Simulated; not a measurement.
# CaTi6: a trial structure relaxed, part 2 of 3

Where does this trial cell of CaTi6 go when cell and atoms are let free?

DFT PBE, scalar-relativistic, plane waves, PAW. The steps go on from the part before.

## 3. Coarse relaxation

input.yaml

```yaml
crystal:
  lattice:
    - [0.0, 3.85802266, 3.85802266]
    - [3.85802266, 0.0, 3.85802266]
    - [3.85802266, 3.85802266, 0.0]
  atoms:
    - { symbol: Ca, position: [0.0, 0.0, 0.0] }
    - { symbol: Ti, position: [0.5, 0.5, 0.0] }
    - { symbol: Ti, position: [0.5, 0.0, 0.5] }
    - { symbol: Ti, position: [0.0, 0.0, 0.5] }
    - { symbol: Ti, position: [0.0, 0.5, 0.0] }
    - { symbol: Ti, position: [0.0, 0.5, 0.5] }
    - { symbol: Ti, position: [0.5, 0.0, 0.0] }
basis:
  ecutwfc: 420
kpoints:
  mp_grid: { grid: [4, 4, 4] }
hamiltonian:
  xc: pbe
scf:
  occupations: { method: gaussian, width: 0.1 }
  lower_state_search: "off"
output:
  forces: true
  stress: true
  eigenvalues: true
relax:
  adjacent_minimum: "off"
  f_tol: 0.04
  max_steps: 70
  cell: { stress_tol: 0.4 }
```

On the command line:

```sh
> dft run input.yaml --threads 1 --pin off --max-ram 2048MiB --backend cpu --events-out ev --progress --plain --runs-dir out
```

Log:

```text
Warning: RAYON_NUM_THREADS=1 ignored (pool sized by the plan → 1); use --threads N
Engine: dft, aarch64-unknown-linux-gnu
Pseudopotentials: kind: paw
Pseudopotential: Ca, paw, valence charge 10, recommended cutoff 420 eV (normal), Ca.paw
Pseudopotential: Ti, paw, valence charge 12, recommended cutoff 420 eV (normal), Ti.paw
Functional definition: PBE
  parameter kappa = 0.804
  parameter beta = 0.06672455060314922
  exchange = pbe_x(kappa = kappa, mu = beta*pi^2/3)
  correlation = pbe_c(beta = beta)
Crystal: 7 atoms, lattice volume = 114.848 Å³
Basis set: ecut = 420 eV, 2229 PW (Γ), exchange–correlation on 80×80×80 points (8 copies of the dense FFT grid, shifted against one another)
Bands: 50, of which v1, the nominal top of the filled ones, is band 41 counted from 1 (40 counted from 0)
Symmetry: 48 space group operations
Space group: Fm-3m (ITA 225), of the structure as read, at distance tolerance 4.9e-5 Å
k-points: 8 of 64
Non-local potential: Ca, projectors of the file, l = 0: 3, l = 1: 2, l = 2: 2
Non-local potential: Ti, projectors of the file, l = 0: 3, l = 1: 2, l = 2: 3, l = 3: 1
PAW form: soft (Blöchl's): semilocal exchange-correlation on the pseudo side does not see the compensation charge
PAW one-centre angular grid: Ca, 110 points (default); XC on 64 Gauss nodes
PAW one-centre angular grid: Ti, 590 points (default); XC on 64 Gauss nodes
Initial density: superposition of atomic densities (neutral atoms: chi_scale 0, normalization atom), corrected by the library's trained network
Initial wavefunctions: pseudopotential atomic-orbital guess
Functional: x = pbe(κ = 0.804, μ = 0.2195149727645171), c = pbe(β = 0.06672455060314922)
SCF iter   1: F=—  HF=-16807.686063 eV  |F-HF|=—  |Δ(HF+E_count)|=         —  Δρ=7.87e-3  dr2=9.50e-2  ethr=1.77e-3  ⟨swp⟩=8.6  Hψ=1721  notcnv=0
preconditioner: auto → Kerker (q_TF=auto, 2.579 Å⁻¹)  [metal: Δε(μ)=0.025 eV  Ē_g=2.453 eV  σ=0.100 eV  W_gap=0.14  n_scr=26 (ndim 8)  ℏωp=17.7 eV  f_vac=0.000  D(μ)=11.58/eV (n_scr^D=168)]
SCF iter   2: F=—  HF=-16807.671504 eV  |F-HF|=—  |Δ(HF+E_count)|=   1.46e-2  Δρ=3.83e-3  dr2=2.19e-2  ethr=1.16e-4  ⟨swp⟩=2.1  Hψ=552  notcnv=0  defer=3
SCF iter   3: F=—  HF=-16807.668406 eV  |F-HF|=—  |Δ(HF+E_count)|=   3.10e-3  Δρ=8.47e-4  dr2=9.10e-4  ethr=2.67e-5  ⟨swp⟩=2.0  Hψ=461  notcnv=0  defer=3
SCF iter   4: F=—  HF=-16807.668366 eV  |F-HF|=—  |Δ(HF+E_count)|=   3.96e-5  Δρ=2.03e-4  dr2=4.63e-5  ethr=1.11e-6  ⟨swp⟩=2.0  Hψ=464  notcnv=0  defer=3
SCF iter   5: F=—  HF=-16807.668351 eV  |F-HF|=—  |Δ(HF+E_count)|=   1.54e-5  Δρ=5.93e-5  dr2=6.61e-6  ethr=5.64e-8  ⟨swp⟩=2.8  Hψ=687  notcnv=0  defer=6
SCF iter   6: F=—  HF=-16807.668351 eV  |F-HF|=—  |Δ(HF+E_count)|=   1.65e-7  Δρ=1.91e-5  dr2=1.01e-6  ethr=8.07e-9  ⟨swp⟩=2.0  Hψ=479  notcnv=0  defer=6
SCF iter   7: F=-16807.668351 eV  HF=-16807.668351 eV  |F-HF|=2.90e-8  |Δ(HF+E_count)|=   5.92e-8  Δρ=5.42e-6  dr2=5.45e-8  ethr=1.22e-10  ⟨swp⟩=17.0  Hψ=1845  notcnv=0
SCF 1 converged in 7 iterations: F = -16807.668351 eV  dr2 = 5.45e-8
relax step   1: F+E_penalty+E_count = -16807.66835064 eV  Δ(F+E_penalty+E_count) = +0.000e0 eV  max|allowed force component| = 1.800e-28 eV/Å  Δτ_max = 0.0000 Å  P = +23.105 GPa  Ω = 114.848 Å³  (7 SCF iters, dr2 threshold 1.00e-7 eV, accepted)
Crystal: 7 atoms, lattice volume = 132.477 Å³
Basis set: ecut = 420 eV, 2637 PW (Γ), exchange–correlation on 80×80×80 points (8 copies of the dense FFT grid, shifted against one another)
Initial density: handed on by an earlier stage of this run
Initial wavefunctions: those handed on with the density
iter 1 solved again at ethr=2.18e-4 eV; its pass at ethr=3.10e-3 eV (dr2=1.79e-1 eV) is discarded
SCF iter   1: F=—  HF=-16809.285620 eV  |F-HF|=—  |Δ(HF+E_count)|=         —  Δρ=6.60e-3  dr2=1.87e-1  ethr=2.18e-4  ⟨swp⟩=1.2  Hψ=1988  notcnv=0
preconditioner: auto → Kerker (q_TF=auto, 2.519 Å⁻¹)  [metal: Δε(μ)=0.011 eV  Ē_g=2.194 eV  σ=0.100 eV  W_gap=0.06  n_scr=26 (ndim 8)  ℏωp=16.5 eV  f_vac=0.001  D(μ)=12.70/eV (n_scr^D=168)]
SCF iter   2: F=—  HF=-16809.262725 eV  |F-HF|=—  |Δ(HF+E_count)|=   2.29e-2  Δρ=4.10e-3  dr2=7.66e-2  ethr=2.18e-4  ⟨swp⟩=2.0  Hψ=428  notcnv=0
SCF iter   3: F=—  HF=-16809.246700 eV  |F-HF|=—  |Δ(HF+E_count)|=   1.60e-2  Δρ=1.33e-3  dr2=8.61e-3  ethr=9.34e-5  ⟨swp⟩=2.0  Hψ=530  notcnv=0
SCF iter   4: F=—  HF=-16809.244478 eV  |F-HF|=—  |Δ(HF+E_count)|=   2.22e-3  Δρ=5.84e-4  dr2=1.11e-3  ethr=1.05e-5  ⟨swp⟩=2.0  Hψ=499  notcnv=0
SCF iter   5: F=—  HF=-16809.244382 eV  |F-HF|=—  |Δ(HF+E_count)|=   9.58e-5  Δρ=2.03e-4  dr2=6.36e-5  ethr=1.35e-6  ⟨swp⟩=2.0  Hψ=492  notcnv=0
SCF iter   6: F=—  HF=-16809.244424 eV  |F-HF|=—  |Δ(HF+E_count)|=   4.21e-5  Δρ=6.38e-5  dr2=5.86e-6  ethr=7.76e-8  ⟨swp⟩=2.0  Hψ=499  notcnv=0
SCF iter   7: F=-16809.244426 eV  HF=-16809.244426 eV  |F-HF|=1.86e-7  |Δ(HF+E_count)|=   2.09e-6  Δρ=1.40e-5  dr2=2.13e-7  ethr=8.54e-10  ⟨swp⟩=6.0  Hψ=1788  notcnv=0
SCF 2 converged in 7 iterations: F = -16809.244426 eV  dr2 = 2.13e-7
relax step   2: F+E_penalty+E_count = -16809.24442632 eV  Δ(F+E_penalty+E_count) = -1.576e0 eV  max|allowed force component| = 1.946e-29 eV/Å  Δτ_max = 0.0000 Å  P = +7.036 GPa  Ω = 132.477 Å³  energy of the carried Pulay correction = -1.948e-3 eV  (7 SCF iters, dr2 threshold 7.00e-7 eV, accepted)
Crystal: 7 atoms, lattice volume = 142.000 Å³
Basis set: ecut = 420 eV, 2733 PW (Γ), exchange–correlation on 80×80×80 points (8 copies of the dense FFT grid, shifted against one another)
iter 1 solved again at ethr=5.57e-5 eV; its pass at ethr=3.10e-3 eV (dr2=4.57e-2 eV) is discarded
SCF iter   1: F=—  HF=-16809.492025 eV  |F-HF|=—  |Δ(HF+E_count)|=         —  Δρ=3.30e-3  dr2=4.80e-2  ethr=5.57e-5  ⟨swp⟩=1.5  Hψ=1968  notcnv=0
preconditioner: auto → Kerker (q_TF=auto, 2.490 Å⁻¹)  [metal: Δε(μ)=0.009 eV  Ē_g=2.077 eV  σ=0.100 eV  W_gap=0.05  n_scr=26 (ndim 8)  ℏωp=15.9 eV  f_vac=0.000  D(μ)=14.06/eV (n_scr^D=168)]
SCF iter   2: F=—  HF=-16809.485297 eV  |F-HF|=—  |Δ(HF+E_count)|=   6.73e-3  Δρ=1.81e-3  dr2=1.65e-2  ethr=5.57e-5  ⟨swp⟩=2.0  Hψ=444  notcnv=0
SCF iter   3: F=—  HF=-16809.482086 eV  |F-HF|=—  |Δ(HF+E_count)|=   3.21e-3  Δρ=6.13e-4  dr2=2.15e-3  ethr=2.01e-5  ⟨swp⟩=2.0  Hψ=479  notcnv=0
SCF iter   4: F=—  HF=-16809.481538 eV  |F-HF|=—  |Δ(HF+E_count)|=   5.49e-4  Δρ=2.60e-4  dr2=2.69e-4  ethr=2.62e-6  ⟨swp⟩=2.0  Hψ=490  notcnv=0
SCF iter   5: F=—  HF=-16809.481521 eV  |F-HF|=—  |Δ(HF+E_count)|=   1.62e-5  Δρ=9.99e-5  dr2=1.84e-5  ethr=3.28e-7  ⟨swp⟩=2.0  Hψ=491  notcnv=0
SCF iter   6: F=—  HF=-16809.481525 eV  |F-HF|=—  |Δ(HF+E_count)|=   4.08e-6  Δρ=3.13e-5  dr2=1.63e-6  ethr=2.24e-8  ⟨swp⟩=2.2  Hψ=518  notcnv=0
SCF iter   7: F=-16809.481526 eV  HF=-16809.481526 eV  |F-HF|=5.13e-8  |Δ(HF+E_count)|=   8.19e-7  Δρ=8.71e-6  dr2=9.70e-8  ethr=8.54e-10  ⟨swp⟩=6.9  Hψ=1532  notcnv=0
SCF 3 converged in 7 iterations: F = -16809.481526 eV  dr2 = 9.70e-8
relax step   3: F+E_penalty+E_count = -16809.48152623 eV  Δ(F+E_penalty+E_count) = -2.371e-1 eV  max|allowed force component| = 2.288e-29 eV/Å  Δτ_max = 0.0000 Å  P = +1.211 GPa  Ω = 142.000 Å³  energy of the carried Pulay correction = -2.890e-3 eV  (7 SCF iters, dr2 threshold 7.00e-7 eV, accepted)
[... 11 lines left out ...]
relax step   4: F+E_penalty+E_count = -16809.48988251 eV  Δ(F+E_penalty+E_count) = -8.356e-3 eV  max|allowed force component| = 2.271e-29 eV/Å  Δτ_max = 0.0000 Å  P = +0.073 GPa  Ω = 144.153 Å³  energy of the carried Pulay correction = -3.094e-3 eV  (6 SCF iters, dr2 threshold 7.00e-7 eV, accepted)
[... 10 lines left out ...]
relax step   5: F+E_penalty+E_count = -16809.51081079 eV  Δ(F+E_penalty+E_count) = -2.093e-2 eV  max|allowed force component| = 1.816e-29 eV/Å  Δτ_max = 0.0000 Å  P = +0.474 GPa  Ω = 144.153 Å³  stress off target by 4.74e-1 GPa  SCF on the basis re-selected at this cell (its energy is not comparable with the rows above)  (6 SCF iters)
[... 12 lines left out ...]
relax step   6: F+E_penalty+E_count = -16809.51222896 eV  Δ(F+E_penalty+E_count) = -1.418e-3 eV  max|allowed force component| = 2.171e-29 eV/Å  Δτ_max = 0.0000 Å  P = +0.047 GPa  Ω = 145.065 Å³  energy of the carried Pulay correction = -5.938e-5 eV  (6 SCF iters, dr2 threshold 5.61e-7 eV, accepted)
iter 1 solved again at ethr=1.91e-6 eV; its pass at ethr=3.10e-3 eV (dr2=1.57e-3 eV) is discarded
SCF iter   1: F=—  HF=-16809.512209 eV  |F-HF|=—  |Δ(HF+E_count)|=         —  Δρ=9.37e-5  dr2=2.87e-7  ethr=1.91e-6  ⟨swp⟩=5.0  Hψ=2630  notcnv=0
eigensolver tolerance schedule: the retry pair's looser diagonalisation over-reported the residual by 5462.78 of it (diagonalisation noise at an unbounded share of the residual, at the tolerance the schedule requests for it); recorded, not acted on — ethr = c·dr2/N_el stays at c = 1.0e-1
preconditioner: auto → Kerker (q_TF=auto, 2.481 Å⁻¹)  [metal: Δε(μ)=0.026 eV  Ē_g=2.045 eV  σ=0.100 eV  W_gap=0.15  n_scr=26 (ndim 8)  ℏωp=15.7 eV  f_vac=0.000  D(μ)=14.60/eV (n_scr^D=180)]
SCF iter   2: F=—  HF=-16809.512287 eV  |F-HF|=—  |Δ(HF+E_count)|=   7.79e-5  Δρ=4.75e-5  dr2=7.85e-8  ethr=3.50e-10  ⟨swp⟩=3.4  Hψ=769  notcnv=0
iter 3 did not close the SCF: its close was put off for the readings that it lacked (scf_convergence_deferred on its scf_iter line)
SCF iter   3: F=-16809.512305 eV  HF=-16809.512305 eV  |F-HF|=9.01e-9  |Δ(HF+E_count)|=   1.80e-5  Δρ=1.67e-6  dr2=2.91e-9  ethr=9.58e-11  ⟨swp⟩=2.1  Hψ=494  notcnv=0
iter 4 did not close the SCF: its close was put off for the readings that it lacked (scf_convergence_deferred on its scf_iter line)
SCF iter   4: F=-16809.512305 eV  HF=-16809.512305 eV  |F-HF|=2.76e-10  |Δ(HF+E_count)|=   9.54e-9  Δρ=5.77e-7  dr2=8.88e-10  ethr=3.55e-12  ⟨swp⟩=2.2  Hψ=533  notcnv=0
iter 5 did not close the SCF: its close was put off for the readings that it lacked (scf_convergence_deferred on its scf_iter line)
SCF iter   5: F=-16809.512305 eV  HF=-16809.512305 eV  |F-HF|=3.64e-12  |Δ(HF+E_count)|=  3.38e-10  Δρ=2.80e-7  dr2=2.35e-10  ethr=1.08e-12  ⟨swp⟩=2.0  Hψ=440  notcnv=0
SCF iter   6: F=-16809.512305 eV  HF=-16809.512305 eV  |F-HF|=4.37e-11  |Δ(HF+E_count)|=  6.55e-11  Δρ=1.46e-7  dr2=6.19e-11  ethr=1.00e-12  ⟨swp⟩=8.4  Hψ=1159  notcnv=0
SCF 7 converged in 6 iterations: F = -16809.512305 eV  dr2 = 6.19e-11
relax step   7: F+E_penalty+E_count = -16809.51230486 eV  Δ(F+E_penalty+E_count) = -7.591e-5 eV  max|allowed force component| = 1.633e-29 eV/Å  Δτ_max = 0.0000 Å  P = +0.045 GPa  Ω = 145.065 Å³  stress off target by 4.46e-2 GPa  SCF on the basis re-selected at this cell (its energy is not comparable with the rows above)  (6 SCF iters)
basis re-selected at this cell: Δ(F+E_penalty+E_count) = -7.591e-5 eV, ΔP = -0.003 GPa vs the last step (what re-selecting the basis moved, of the pressure what is left beyond the Pulay correction that the steps carried, after the strain that the cell walked since its last selection, with what the two solves' SCF thresholds leave and, on support functions, any second-order correction that the steps lacked; it is no measure of the basis error at this ecutwfc). This SCF's stress stands 4.46e-2 GPa from its target on what of the cell is left free (relax.cell.stress_tol is 4.00e-1 GPa) and its largest allowed force component is 1.63e-29 eV/Å (relax.f_tol is 4.00e-2 eV/Å): within both
SCF converged after 6 iterations
Free energy (F): -16809.512305 eV
Harris-Foulkes:  -16809.512305 eV  (|F-HF|=4.37e-11)
Internal energy: -16809.439299 eV  (E = F + TS)
E sigma→0 (E₀):  -16809.475802 eV
Entropy (-TS):   -0.073006 eV (-10.429 meV/atom)
Fermi energy:    10.678060 eV
--- Per-component energies (eV) ---
  E_band       = -1228.825176
  E_kinetic    = 1912.944360
  E_local      = -6505.710797  (includes V_loc(G=0)·N_el)
  E_nonlocal   = 120.158766
  E_hartree    = 2617.768387
  E_xc         = -718.404782
  E_vxc        = -897.969127  (∫ρ·V_xc dr)
  E_paw        = -7146.381596  (= ΣΔE_a)
  E_vpaw       = -1093.786526  (= ΣTr[D̂ρ^β])
  E_aug_tail   = 0.000771  (compensation charges beyond the density's cutoff)
  E_ewald      = -7089.814408
  E_smearing   = -0.073006  (= −TS)
  E_closure    = -0.000000  (closes the sum)
  Σ components = -16809.512305   (vs F -16809.512305, Δ=0.00e0)
--- Forces (eV/Å), atoms counted from 1 ---
  atom   1  Ca    -0.00000000     0.00000000    -0.00000000
  atom   2  Ti     0.00000000    -0.00000000     0.00000000
  atom   3  Ti     0.00000000    -0.00000000     0.00000000
  atom   4  Ti     0.00000000    -0.00000000     0.00000000
  atom   5  Ti     0.00000000     0.00000000     0.00000000
  atom   6  Ti     0.00000000    -0.00000000     0.00000000
  atom   7  Ti     0.00000000    -0.00000000     0.00000000
  max |Σ_I F_I| component: 8.78e-29 eV/Å
--- Stress (GPa, compression-positive) ---
        0.044593      -0.000000      -0.000000
       -0.000000       0.044593       0.000000
       -0.000000       0.000000       0.044593
  P = ⅓ Tr σ = 0.0446 GPa (0.446 kbar)
--- Band table (eV; the first three rows and the last of 8) ---
  k-point 0: bands = ["-46.0782", "-46.0090", "-46.0090", "-46.0090", "-45.9756", "-45.9756", "-28.8252", "-22.5322", "-22.5322", "-22.5322", "-22.5198", "-22.4670", "-22.4670", "-22.4670", "-22.3049", "-22.3049", "-22.3049", "-22.1642", "-22.1642", "-22.1642", "-22.0545", "-22.0545", "-22.0545", "-22.0101", "-22.0101", "-10.0228", "-10.0228", "-10.0228", "5.3291", "8.5070", "8.5491", "8.5491", "8.5491", "8.9540", "8.9540", "9.0354", "9.7379", "9.7379", "9.7379", "11.2760", "11.3160", "11.3160", "11.3160", "11.8399", "11.8399", "11.8399", "12.1477", "12.1477", "12.1477", "12.6255"]
  k-point 1: bands = ["-46.0682", "-46.0192", "-46.0042", "-46.0042", "-45.9805", "-45.9805", "-28.8271", "-22.5240", "-22.5009", "-22.5009", "-22.4801", "-22.4438", "-22.4310", "-22.4310", "-22.3218", "-22.3218", "-22.2880", "-22.1940", "-22.1940", "-22.1814", "-22.1231", "-22.0570", "-22.0570", "-22.0306", "-22.0306", "-10.0419", "-10.0279", "-10.0279", "5.8064", "8.2763", "8.7635", "8.8730", "8.8730", "9.1952", "9.1952", "9.2342", "9.7515", "9.9679", "9.9679", "10.6674", "11.0374", "11.0374", "11.2347", "11.5535", "11.5535", "11.6229", "11.7126", "12.0062", "12.0062", "12.4060"]
  k-point 2: bands = ["-46.0438", "-46.0437", "-45.9924", "-45.9924", "-45.9924", "-45.9924", "-28.8289", "-22.5175", "-22.4764", "-22.4538", "-22.4538", "-22.4043", "-22.4043", "-22.3069", "-22.3069", "-22.2947", "-22.2798", "-22.2652", "-22.2652", "-22.2619", "-22.2079", "-22.0538", "-22.0538", "-22.0533", "-22.0533", "-10.0610", "-10.0330", "-10.0330", "6.9117", "7.1980", "9.2212", "9.2212", "9.2548", "9.4173", "9.8701", "9.8701", "9.8817", "10.0527", "10.0977", "10.0977", "10.6335", "10.6335", "10.9780", "11.1454", "11.1970", "11.1970", "11.3509", "11.3509", "12.1392", "12.1392"]
  k-point 7: bands = ["-46.0337", "-46.0337", "-46.0096", "-46.0095", "-45.9853", "-45.9853", "-28.8301", "-22.4771", "-22.4440", "-22.4072", "-22.4072", "-22.4043", "-22.3549", "-22.3517", "-22.3302", "-22.3291", "-22.3291", "-22.2553", "-22.2553", "-22.2303", "-22.1958", "-22.1343", "-22.1248", "-22.0422", "-22.0422", "-10.0520", "-10.0520", "-10.0426", "7.8017", "7.8017", "8.2108", "8.4652", "9.7692", "9.7692", "10.1185", "10.1412", "10.1523", "10.3654", "10.3661", "10.3661", "10.4478", "10.6124", "10.6938", "10.6938", "10.7289", "11.2194", "11.2194", "11.3755", "11.7057", "12.0897"]
--- Relaxed structure (5 steps of the walk, 5 accepted, 2 SCFs on fresh bases) ---
  F+E_penalty+E_count = -16809.51230486 eV   max|allowed force component| = 1.633e-29 eV/Å   (the final SCF, on the basis selected at the relaxed cell)
  cell:  # Å, volume = 145.0653 Å³
    - [5.35014063454037e-34, 4.170401699759893, 4.170401699759893]
    - [4.170401699759893, 1.1146126321959066e-35, 4.170401699759893]
    - [4.170401699759893, 4.170401699759893, 2.3247634900086133e-34]
  atoms:
    - { symbol: Ca, position: [-5.62344326566246e-34, 5.968129880625239e-34, 4.0248105169563255e-34] }
    - { symbol: Ti, position: [0.5, 0.5, 0.0] }
    - { symbol: Ti, position: [0.5, 0.0, 0.5] }
    - { symbol: Ti, position: [-2.914973835070901e-35, -2.914973835070901e-35, 0.5] }
    - { symbol: Ti, position: [0.0, 0.5, 0.0] }
    - { symbol: Ti, position: [0.0, 0.5, 0.5] }
    - { symbol: Ti, position: [0.5, 0.0, 0.0] }
```

Wall time 23 s (1 thread of Arm Neoverse V2, shared host); peak memory 0.41 GiB.

Relaxation path:

| step | E - E(step 1) (eV/cell) | largest force component (eV/Å) | pressure (GPa) | volume (Å³) |
| --- | --- | --- | --- | --- |
| 1 | 0.0000 | 0.0000 | 23.11 | 114.85 |
| 2 | -1.5761 | 0.0000 | 7.04 | 132.48 |
| 3 | -1.8132 | 0.0000 | 1.21 | 142.00 |
| 4 | -1.8215 | 0.0000 | 0.07 | 144.15 |
| 5 | -1.8425 | 0.0000 | 0.47 | 144.15 |
| 6 | -1.8439 | 0.0000 | 0.05 | 145.07 |
| 7 | -1.8440 | 0.0000 | 0.04 | 145.07 |

Step 1 is the start. Steps 5, 7 each repeat the geometry before them on a plane-wave basis chosen anew, so the energy can jump there without any move.

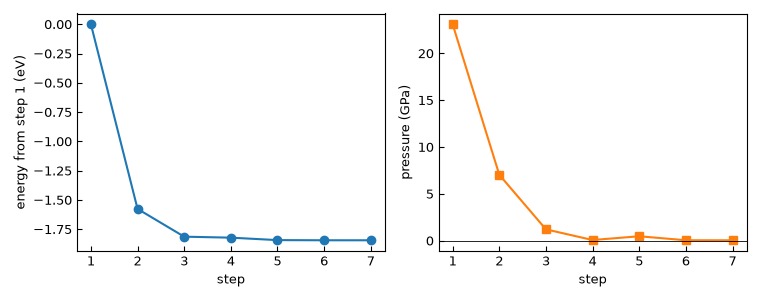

Energy and pressure along the relaxation.

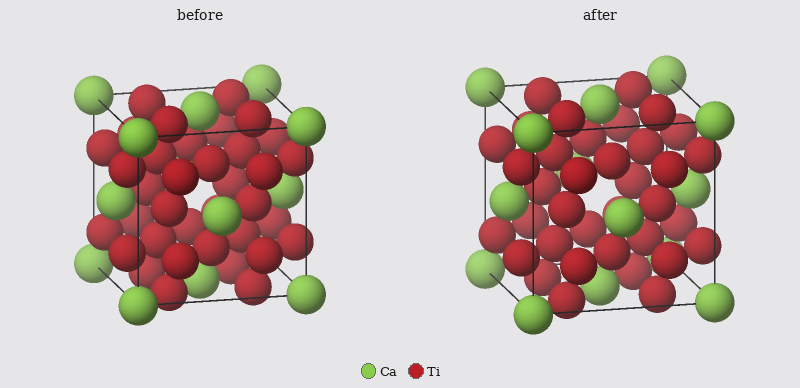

The structure before (left) and after (right) the relaxation, drawn at the same scale.

Lengths and angles in the start's conventional setting:

|  | before | after | change |
| --- | --- | --- | --- |
| a (Å) | 7.716 | 8.341 | +8.1 % |
| b (Å) | 7.716 | 8.341 | +8.1 % |
| c (Å) | 7.716 | 8.341 | +8.1 % |
| volume (Å³/atom) | 16.41 | 20.72 | +26.3 % |
| shortest distance (Å) | 2.728 | 2.949 | +8.1 % |
| space group (0.01 Å) | Fm-3m | Fm-3m | same |

Forces and stress were held to the start's 48 operations: a distortion of lower symmetry was not tested.

[end of part 2 of 3]
